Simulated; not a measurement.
# C (Fd-3m): H_i (10-fold void), q = +1, part 2 of 2

One charge state (+1) of a hydrogen interstitial in C (Fd-3m), run in a cell of 128 host atoms with 1 H put in.

Plane-wave PAW DFT, PBEsol and r2SCAN; relaxation and single points of a defect supercell at fixed charge in a uniform background.

So far. Step 2 (Relaxing the atoms, PBEsol): Among the atoms that came to bonding distance: C24–H129 1.19 Å (from 1.78); C31–H129 1.17 Å (from 1.54).

## 3. Levels and charges at this geometry

Level of this step: plane-wave PAW DFT, PBEsol; single point of a charged defect supercell on the structure relaxed with PBEsol.

The relaxed structure is kept and the sampling changed to a 2×2×2 shifted mesh. This run also reports how far each state near the gap is spread.

The sampling is now a 2×2×2 shifted mesh.

qp1.point/input.yaml

```yaml
crystal:
  checkpoint: "../qp1.relax.run"
  host: checkpoint
total_charge: 1
basis:
  ecutwfc: 420
  xc_grid: 2
hamiltonian:
  xc: pbesol
kpoints:
  mp_grid: { grid: [2, 2, 2], shift: [0.5, 0.5, 0.5] }
scf:
  occupations: { method: fermi_dirac, width: 0.01 }
  max_iter: 80
output:
  forces: true
  eigenvalues: true
  charged_corrections:
    epsilon: 5.87
    static_epsilon: 5.87
    defect_position: [0.1875, 0.6875, 0.6875]
  eigenstates: { localisation: true }
  populations: true
  band_densities: [{ bands: [v1, v1] }, { bands: [c1, c1] }]
  write_density: true
  write_potential: true
  volumetric_format: npy
  elf: true
checkpoint:
  read: "../qp1.relax.run"
  write: "../qp1.point.run"
  compress: false
  write_wavefunctions: false
  write_every: 100000
```

Command:

```sh
dft run input.yaml --threads 8 --pin off --max-ram 22609MiB --backend cpu --events-out ev --progress --plain --runs-dir out
```

Numbers of over 12 decimals in the logs are rounded to 6 here.

The log of the run:

```text
[...]
crystal.checkpoint: the structure is that of <dir>, a `relax` run, at its step 16: its result, under pbesol at a charge of 1 e; 129 atoms read, 0 with a starting moment; crystal.structure_sha256 for this input is
[...]
Crystal: 129 atoms, lattice volume = 718.125 Å³
Basis set: ecut = 420 eV, 14163 PW (Γ), exchange–correlation on 144×144×144 points (8 copies of the dense FFT grid, shifted against one another)
Bands: 385, of which v1, the nominal top of the filled ones, is band 256 counted from 1 (255 counted from 0)
Symmetry: 1 space group operations
[...]
k-points: 4 of 8 (time reversal used)
[...]
iter 1 solved again at ethr=5.02e-6 eV; its pass at ethr=3.10e-3 eV (dr2=2.57e-2 eV) is discarded
[...]
SCF iter   6: F=-31599.150814 eV  HF=-31599.150814 eV  |F-HF|=7.93e-10  |Δ(HF+E_count)|=   4.00e-8  Δρ=1.52e-6  dr2=9.72e-9  ethr=1.95e-11  ⟨swp⟩=14.8  Hψ=9697  notcnv=0
SCF 1 converged in 6 iterations: F = -31599.150814 eV  dr2 = 9.72e-9
[...]
SCF converged after 6 iterations
Free energy (F): -31599.150814 eV
[...]
Internal energy: -31599.150814 eV  (E = F + TS)
E sigma→0 (E₀):  -31599.150814 eV
Fermi energy:    14.790991 eV
[...]
--- Forces (eV/Å), atoms counted from 1 ---
  atom   1  C      0.03240105     0.03496650     0.03308310
  atom   2  C     -0.03785212    -0.03836670    -0.03264174
  [... 27 atoms left out ...]
  atom  30  C     -0.04974319    -0.01204108    -0.04345963
  atom  31  C      0.11394506    -0.22212309     0.01810396
  atom  32  C     -0.01179161    -0.03272528    -0.02335834
  [... 21 atoms left out ...]
  atom  54  C     -0.03455671    -0.03362532    -0.02545342
  atom  55  C      0.01527748     0.05179668     0.09457528
  atom  56  C     -0.04641426    -0.03235403    -0.03441712
  [... 4 atoms left out ...]
  atom  61  C      0.02769466     0.03664177     0.04344095
  atom  62  C     -0.03686444    -0.03579783    -0.03646819
  atom  63  C      0.00960868     0.03703477     0.03574825
  [... 65 atoms left out ...]
  atom 129  H     -0.07224962     0.10301520    -0.02969441
  max |Σ_I F_I| component: 8.79e-6 eV/Å
--- Charged-cell corrections in eV (Makov–Payne, q = +1.000 e, ε = 5.870) ---
[...]
E_corr1          = +0.395600  (monopole, q²α_M/2εL)
[...]
--- Band table (eV) ---
[...]
[... further k-points left out ...]
--- Löwdin populations: 129 sites ---
  site symbol       q [e]
     0      C      3.9832
     1      C      3.9798
  [... 27 atoms left out ...]
    29      C      3.9869
    30      C      3.9565
    31      C      3.9815
  [... 21 atoms left out ...]
    53      C      3.9869
    54      C      3.9834
    55      C      3.9993
  [... 4 atoms left out ...]
    60      C      3.9892
    61      C      3.9844
    62      C      3.9974
  [... 65 atoms left out ...]
   128      H      0.6520
  spilling = 0.003269 (of n_electrons = 512.000000)
--- Band densities, each state counted as filled ---
  window                                       electrons  max residual (eV)  cut levels
  bands: [v1, v1]                               2.000000             1.7e-9           0
  bands: [c1, c1]                               2.000000             3.7e-4           0
```

The job ended after 70 s (8 threads of Arm Neoverse V2, shared host; peak memory 5.3 GiB).

Under PBEsol at a 2×2×2 shifted mesh the largest force component on this structure is 0.22 eV/Å, so it isn't at rest in these settings.

From eigenstates.tsv, first k-point; energies on the run's zero. The participation number counts the atoms that a state is spread over, of 129; bands count from 0.

```
spin  band  energy (eV)  occupation  participation  largest share on  share
both   250       12.020        2.00           98.6                C3   0.02
both   251       12.265        2.00          124.6               C67   0.01
both   252       12.279        2.00          126.0              C108   0.01
both   253       12.797        2.00          123.5               C67   0.01
both   254       13.296        2.00          124.4               C74   0.01
both   255       13.316        2.00          126.1               C75   0.01
both   256       16.265        0.00            7.3               C31   0.26
both   257       17.622        0.00           34.3              H129   0.11
both   258       17.992        0.00          113.4               C24   0.02
both   259       18.030        0.00          117.7               C32   0.02
both   260       18.047        0.00          120.8               C32   0.02
```

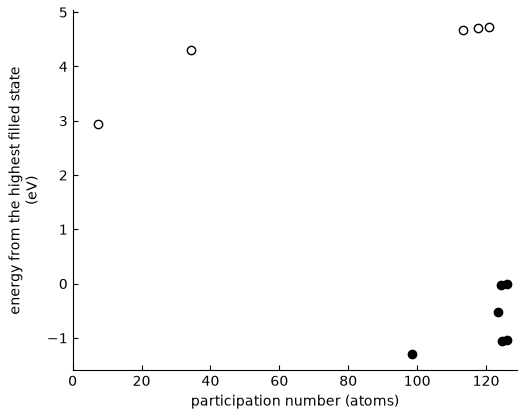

States next to the filling edge at the first k-point: energy against spread. Filled marks are occupied, open marks empty.

Under PBEsol at the first k-point of a 2×2×2 shifted mesh, the highest filled state is spread over 126 of 129 atoms, and the lowest empty one, 2.95 eV above it, is spread over 7 of 129 atoms.

Valence electrons by atom (Löwdin), nearest atoms first, with the excess over far atoms of the same element, which can also hold differences between inequivalent host sites (the log counts sites from 0):

```
atom  distance from the centre (Å)  electrons  excess
H129                          1.00      0.652       -
 C61                          1.54      3.989   0.008
 C63                          1.55      3.997   0.016
 C55                          1.60      3.983   0.002
 C31                          1.60      3.957  -0.025
 C62                          1.79      3.984   0.003
 C56                          1.79      3.999   0.018
 C54                          1.79      3.987   0.005
```

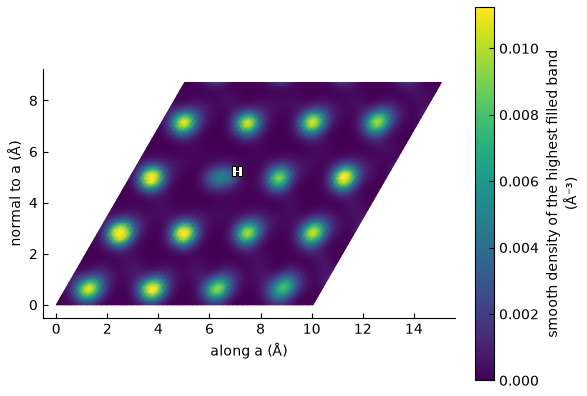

Smooth density of the highest filled band in the ac plane at fractional y = 0.688, through the centre, with atoms of H within 0.45 Å of it.

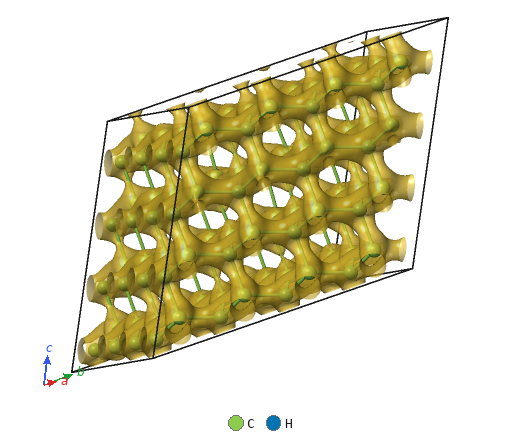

Surface of smooth density of the highest filled band = 0.0041 Å⁻³, which holds about 70 % of the integral of its size.

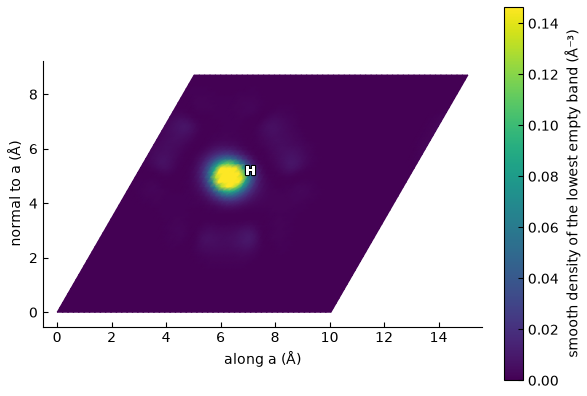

Smooth density of the lowest empty band in the ac plane at fractional y = 0.688, through the centre, with atoms of H within 0.45 Å of it.

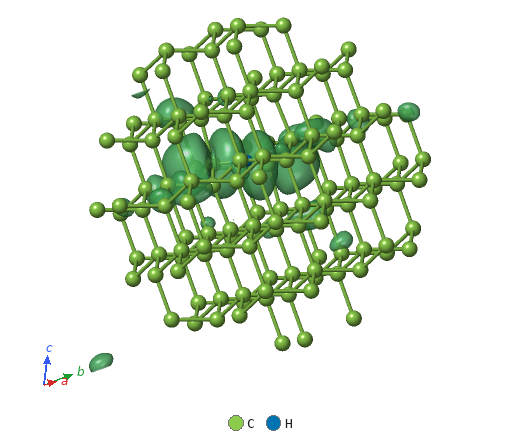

Surface of smooth density of the lowest empty band = 0.014 Å⁻³, which holds about 70 % of the integral of its size. Atoms within 5.5 Å of the centre are drawn.

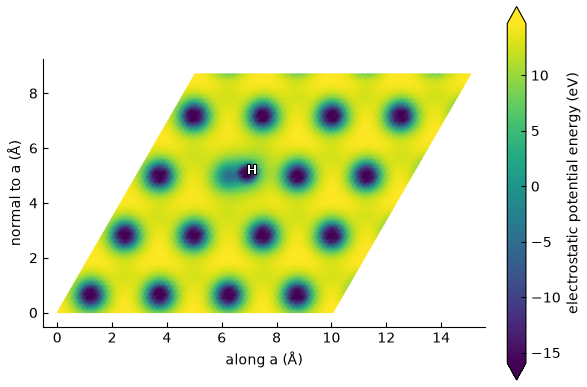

Electrostatic potential energy in the ac plane at fractional y = 0.688, through the centre, with atoms of H within 0.45 Å of it. With pseudopotentials it is smooth inside the atoms' cores, unlike the true potential.

## 4. Single point on the relaxed structure, r2SCAN

r2SCAN on the same structure is run to see how far the result rests on the functional, though not on the errors that semilocal functionals share. This run also reports how far each state near the gap is spread.

qp1.r2scan/input.yaml, as its differences from qp1.point/input.yaml of step 3:

```diff
@@ -5,6 +5,6 @@
 basis:
-  ecutwfc: 420
+  ecutwfc: 500
   xc_grid: 2
 hamiltonian:
-  xc: pbesol
+  xc: r2scan
 kpoints:
@@ -27,6 +27,4 @@
   volumetric_format: npy
-  elf: true
 checkpoint:
-  read: "../qp1.relax.run"
-  write: "../qp1.point.run"
+  write: "../qp1.r2scan.run"
   compress: false
```

The log of the run:

```text
[...]
Crystal: 129 atoms, lattice volume = 718.125 Å³
Basis set: ecut = 500 eV, 18149 PW (Γ), exchange–correlation on 150×150×150 points (8 copies of the dense FFT grid, shifted against one another)
Bands: 385, of which v1, the nominal top of the filled ones, is band 256 counted from 1 (255 counted from 0)
Symmetry: 1 space group operations
[...]
k-points: 4 of 8 (time reversal used)
[...]
SCF iter   1: F=—  HF=-32221.370258 eV  |F-HF|=—  |Δ(HF+E_count)|=         —  Δρ=1.06e-2  dr2=7.64e-1  dr2_τ=2.50e1  ethr=1.77e-3  ⟨swp⟩=6.0  Hψ=6961  notcnv=0  defer=124
[...]
SCF iter   7: F=-32224.806095 eV  HF=-32224.806095 eV  |F-HF|=3.78e-9  |Δ(HF+E_count)|=   2.94e-7  Δρ=2.33e-6  dr2=2.37e-8  dr2_τ=4.57e-9  ethr=1.95e-11  ⟨swp⟩=20.8  Hψ=13523  notcnv=0
SCF 1 converged in 7 iterations: F = -32224.806095 eV  dr2 = 2.37e-8
[...]
SCF converged after 7 iterations
Free energy (F): -32224.806095 eV
[...]
max |Σ_I F_I| component: 8.91e-4 eV/Å
--- Charged-cell corrections in eV (Makov–Payne, q = +1.000 e, ε = 5.870) ---
[...]
E_corr1          = +0.395600  (monopole, q²α_M/2εL)
[...]
--- Band table (eV) ---
[...]
[... further k-points left out ...]
--- Löwdin populations: 129 sites ---
  site symbol       q [e]
     0      C      3.9809
     1      C      3.9775
  [... 27 atoms left out ...]
    29      C      3.9846
    30      C      3.9541
    31      C      3.9797
  [... 21 atoms left out ...]
    53      C      3.9846
    54      C      3.9814
    55      C      3.9977
  [... 4 atoms left out ...]
    60      C      3.9870
    61      C      3.9820
    62      C      3.9958
  [... 65 atoms left out ...]
   128      H      0.6548
  spilling = 0.003834 (of n_electrons = 512.000000)
--- Band densities, each state counted as filled ---
  window                                       electrons  max residual (eV)  cut levels
  bands: [v1, v1]                               2.000000             3.4e-9           0
  bands: [c1, c1]                               2.000000             1.3e-4           0
[key lines of the parts left out:]
Fermi energy:    14.968930 eV
```

Elapsed: 92 s, on 8 threads; peak memory 6.4 GiB.

Under r2SCAN at a 2×2×2 shifted mesh the largest force component on this structure is 0.43 eV/Å, so it isn't at rest in these settings.

Under r2SCAN at the first k-point of a 2×2×2 shifted mesh, the highest filled state is spread over 126 of 129 atoms, and the lowest empty one, 3.33 eV above it, is spread over 8 of 129 atoms.

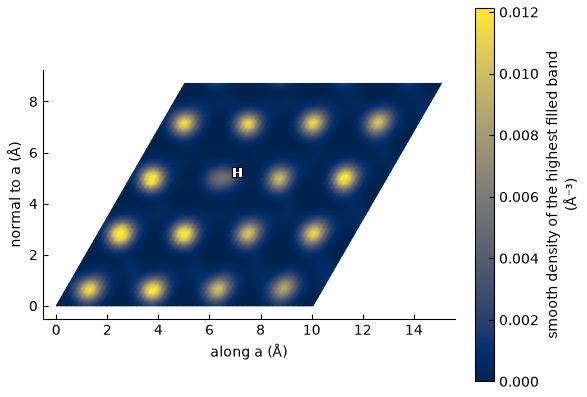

Smooth density of the highest filled band in the ac plane at fractional y = 0.688, through the centre, with atoms of H within 0.45 Å of it.

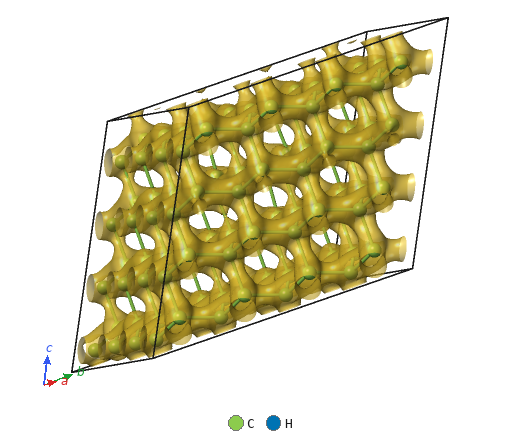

Surface of smooth density of the highest filled band = 0.004 Å⁻³, which holds about 70 % of the integral of its size.

From the caveats of place-levels on the PBEsol run of this state at a 2×2×2 shifted mesh, each cut to its opening words:

- charge +1: it parts from the run at its places by a charge that spreads by about 1.7 Å along one vector (1.4 Å or more is wide), by its potential at epsilon 5.87, taken [...]

## 5. Results

| Property | Result |
| --- | --- |
| charge | +1 |
| total moment | none, the run has no spin polarisation |
| energy gained in the first finished relaxation of this state as set up | 7.82 eV, from the start as set up |
| largest displacement from the places given at the start (PBEsol) | 1.00 Å |
| neighbours of H129 (PBEsol) | C 1.17, C 1.19, C 1.60, C 1.69, C 1.98, C 1.99, C 2.05 Å |
| highest filled state at the first k-point (PBEsol, 2×2×2 shifted mesh) | spread over 126 of 129 atoms |
| lowest empty state at the first k-point (PBEsol, 2×2×2 shifted mesh) | 2.95 eV above it, spread over 7 of 129 atoms |
| highest filled state at the first k-point (r2SCAN, 2×2×2 shifted mesh) | spread over 126 of 129 atoms |
| lowest empty state at the first k-point (r2SCAN, 2×2×2 shifted mesh) | 3.33 eV above it, spread over 8 of 129 atoms |

At charge +1 the cell relaxes by 7.82 eV from its start (a figure that depends in part on that start) in its first finished relaxation; after the last one (PBEsol) atoms stand up to 1.00 Å from the places given at the start; at the first k-point (PBEsol, 2×2×2 shifted mesh) the highest filled state is spread over 126 of 129 atoms and the lowest empty one lies 2.95 eV above it. place-levels (PBEsol) holds charge +1 at 0 μB, and puts (+1/0) at 2.08 eV above the valence top, with a gap of 4.02 eV. The energy fell by 7.825 eV from the randomly displaced start; against the sites as typed, H129 ends farthest off, by 1.00 Å, once the mean shift is taken out. H129 ends 1.00 Å from where it was put, so the defect's name tells the start alone. Under PBEsol at a 2×2×2 shifted mesh the largest force component on this structure is 0.22 eV/Å, so it isn't at rest in these settings. Against a neutral run at the same places, place-levels reads the difference in charge as wide (1.73 Å where it is widest against the cell, wide from 1.42 Å); the carrier so read can be that of either run. What this leaves open (PBEsol results): PBEsol makes the gap too small and tends to spread out bound carriers; force components of up to 0.22 eV/Å remain in a run at the final settings.

[Logs are printed without paths, hosts, clocks, repeated set-up lines and the standing remarks that a program may print on its own settings, such as how far it seeks lower states.]

[Hosts, paths, dates, database ids (printed as entryN), source tags and the programs' standing remarks are cut or masked in the printed files.]

[A defect's name tells the site on which it was built; relaxed atoms can leave that site.]

[For some hosts the program warned that the k-mesh of the response run may be too coarse for force constants and the static dielectric constant; such warnings are not shown here.]
